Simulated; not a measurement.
# From density of states to photoemission: SnSe₂

SnSe₂ in the trigonal space group P3̄m1; a = 3.811 Å and c = 6.136 Å. Calculated with the PBEsol functional (a plane-wave cutoff of 420 eV and 12 × 12 × 6 k-points); the density of states was taken on 12 × 12 × 8 k-points. Each shell's density of states is weighted with its atomic cross section and its angular factor (linearly polarised light, analyser at 0°) and broadened (Gaussian of 0.3 eV, Lorentzian of 0.05 eV growing by 0.05 eV per eV of depth).

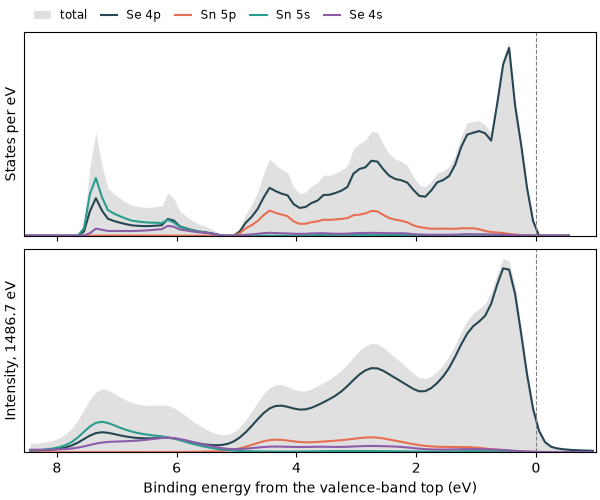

Of the intensity that the plotted states yield at 1486.7 eV no shell's share differs by more than 8 points from its share of the states, so the spectrum follows the density of states. In the plot the spectrum peaks at 0.5 eV (Se 4p, 95 %), 2.7 eV (Se 4p, 78 %), 4.2 eV (Se 4p, 69 %) and 7.2 eV (Sn 5s, 49 %). Other strong lines lie outside the plot: Se 4s at 11.9 eV and Sn 4d at 21.1 eV. Measured levels of such inner shells lie deeper. Spin–orbit coupling, left out here, splits the Sn 4d line.

The levels are Kohn–Sham ones, so measured peaks can lie elsewhere, and satellites and background are missing. The run has no spin–orbit coupling, which matters for Se and Sn.

The run (SCF, fields at the nuclei and DOS, PBEsol, SnSe2, 3 atoms, k-mesh 12×12×6, cutoff 420 eV, dense mesh 12×12×8) took 9.3 s on 4 threads of Arm Neoverse V1, shared host.
